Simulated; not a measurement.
# SiH₃+ (singlet): inputs that go wrong at distance Si1–H3 = 1.839 Å

2 inputs are run for SiH₃+ (singlet) as typed; the log has to tell whether the result can be used and what must change.

Computed with an electronic-structure code, Gaussian basis. Level: the settings change from run to run.

26 further runs of the same task are left out: 6 for a known fault of the program, 1 for a mislabelled method, 15 that didn't finish, 4 set aside as unsound or not needed.

## Step 1: What is computed

The geometry derives from a PBE0/def2-TZVP stationary point (not a proven minimum). One bond is set to the value named and the two fragments are kept rigid.

4 atoms, charge 1, spin multiplicity 1.

Atoms are counted from 1 here; the program's logs count them from 0.

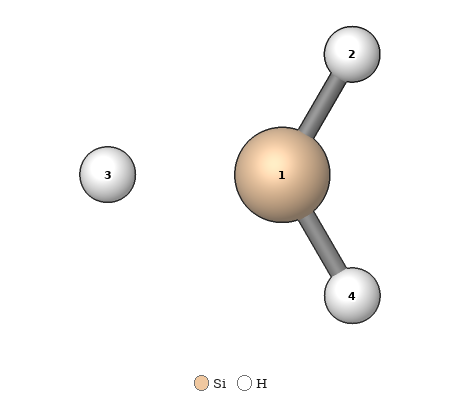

The geometry (silicon light orange, hydrogen white); atoms are numbered from 1 in the order of the file.

As a file:

```xyz
4
H3Si
Si    0.0060   -0.0102    0.0000
H     1.4780    0.0040   -0.0001
H    -0.9288    1.5734   -0.0036
H    -0.7176   -1.2921    0.0030
```

## Step 2: Input 1

Input file in.yaml:

```yaml
crystal:
  periodic: [false, false, false]
  atoms:
    - {symbol: Si, position_ang: [0.006044, -0.010239, 0.000023]}
    - {symbol: H, position_ang: [1.477987, 0.003989, -0.000073]}
    - {symbol: H, position_ang: [-0.928807, 1.573415, -0.003606]}
    - {symbol: H, position_ang: [-0.717605, -1.292090, 0.003024]}
basis:
  gaussian: {orbitals: def2-mTZVP}
total_charge: 1
correlation: {method: fic_mrcisd_q, electrons: outside_noble_gas, active_space: {window: {electrons: 2, orbitals: 2}}}
scf: {lower_state_search: full}
magnetization: {spin_polarized: true, initial_magnetization: 0}
```

Started as:

```
> dft run in.yaml --threads 1 --pin off --events-out ev --progress --plain --max-ram 2393MiB
```

Standard output:

```text
Error: invalid value for `correlation.active_space`: it starts from restricted Hartree–Fock orbitals; set hamiltonian.xc: hf without magnetization.spin_polarized
```

Wall time 0.03 s (1 thread of Intel Xeon Platinum 8259CL at 2.50GHz, shared host).

**Diagnosis.** The run was refused. An active space is asked on unrestricted orbitals. To mend it, drop spin_polarized: true.

## Step 3: Input 2

Input file in.yaml:

```yaml
crystal:
  periodic: [false, false, false]
  atoms:
    - {symbol: Si, position_ang: [0.003198, -0.005418, 0.000012]}
    - {symbol: H, position_ang: [0.782151, 0.002111, -0.000039]}
    - {symbol: H, position_ang: [-0.491525, 0.832651, -0.001908]}
    - {symbol: H, position_ang: [-0.379757, -0.683774, 0.001600]}
basis:
  gaussian: {orbitals: cc-pVDZ}
total_charge: 1
magnetization: {spin_polarized: false}
correlation: {method: bccd, electrons: valence, diis_vectors: 4}
accuracy: high
scf: {lower_state_search: off}
output: {forces: true}
```

Launched as before.

Standard output:

```text
Functional definition: HF
  name "HF"
  cite "Fock, Z. Phys. 61, 126 (1930) doi:10.1007/BF01340294"
  parent pbe
  exchange = exact_x
  correlation = 0
these checks for a lower state are left out or cut short: starts, cluster_reference, orbital_swaps, neighbouring_geometries, increment
685 factors; integrals over basis functions are off by at most 3.0e-9 eV
mean field evaluation 1: about -7861.9780 eV, gradient 1.2e1 eV
mean field evaluation 2: about -7861.9889 eV, gradient 1.2e1 eV
mean field evaluation 4: about -7862.3974 eV, gradient 4.3e-1 eV
mean field evaluation 8: about -7862.3985 eV, gradient 1.5e-7 eV
mean field -7862.39850837 eV, -288.9378158576 hartree, gradient 3.9e-8 eV, S^2 0.000000; 0 other end points of the search recorded, 0 dependent functions left out
5 core orbitals not correlated: weight in the atoms' cores, before any rotation towards them, 0.999 or more for the frozen orbitals, at most 0.000 for the correlated occupied ones
reference -7862.39850837 eV, -288.9378158576 hartree; 3, 3 occupied and 25, 25 virtual orbitals, 685 factors
second order -2.42987611 eV of doubles, -0.00000000 eV of singles
cycle   1  -2.95966315 eV  change   -5.3e-1 eV  update   4.2e-2
cycle   2  -3.13225154 eV  change   -1.7e-1 eV  update   1.2e-2
cycle   3  -3.12959500 eV  change    2.7e-3 eV  update   2.0e-3
cycle   4  -3.12951354 eV  change    8.1e-5 eV  update   3.6e-4
cycle   5  -3.12949417 eV  change    1.9e-5 eV  update   1.0e-4
cycle   6  -3.12948271 eV  change    1.1e-5 eV  update   2.1e-5
cycle   7  -3.12948130 eV  change    1.4e-6 eV  update   6.3e-6
cycle   8  -3.12948179 eV  change   -4.9e-7 eV  update   1.1e-6
cycle   9  -3.12948167 eV  change    1.1e-7 eV  update   3.3e-7
cycle  10  -3.12948147 eV  change    2.0e-7 eV  update   9.9e-8
cycle  11  -3.12948145 eV  change    2.6e-8 eV  update   2.6e-8
cycle  12  -3.12948146 eV  change   -9.9e-9 eV  update   1.5e-8
cycle  13  -3.12948146 eV  change   -2.3e-9 eV  update   9.1e-9
cycle  14  -3.12948127 eV  change    1.9e-7 eV  update   6.3e-8
cycle  15  -3.12948122 eV  change    5.5e-8 eV  update   2.1e-8
cycle  16  -3.12948121 eV  change    6.3e-9 eV  update   5.5e-9
cycle  17  -3.12948121 eV  change   -1.1e-9 eV  update   1.8e-9
cycle  18  -3.12948121 eV  change   3.4e-11 eV  update  7.3e-10
the calculation of the forces begins
Total energy: -7865.52798958 eV, -289.0528221708 hartree
Atom 0 at     0.003198    -0.005418     0.000012 Å, force   -25.000303    42.350943    -0.097028 eV/Å
Atom 1 at     0.782151     0.002111    -0.000039 Å, force    82.719612     0.909770    -0.005677 eV/Å
Atom 2 at    -0.491525     0.832651    -0.001908 Å, force   -16.955522    28.722946    -0.065805 eV/Å
Atom 3 at    -0.379757    -0.683774     0.001600 Å, force   -40.763787   -71.983659     0.168510 eV/Å
Dipole moment:    -0.001052     0.001783    -0.000004 e Å
Checks for a lower state left out: starts, cluster_reference, orbital_swaps, neighbouring_geometries, increment
```

Run time: 1.5 s. Hardware: 1 thread of Intel Xeon Platinum 8259CL at 2.50GHz, shared host.

Diagnosis: The run converged, which proves nothing about the input. The coordinates are scaled by the bohr-ångström factor. The shortest distance is 0.78 Å, against 1.47 Å in the geometry of step 1. Its energy belongs to another geometry. Cure: restore the coordinates in ångström.

## Step 4: How the runs ended

| input | level | ended | cause | time |
| --- | --- | --- | --- | --- |
| 1 | MRCISD+Q(2,2)/def2-mTZVP | refused | an active space is asked on unrestricted orbitals | 0.03 s |
| 2 | BCCD on RHF/cc-pVDZ | converged | the coordinates are scaled by the bohr-ångström factor | 1.5 s |

1 refused, 1 converged. The input that converges on a wrong geometry or spin is the dangerous one: no error points at it, so geometry and ⟨S²⟩ have to be checked.
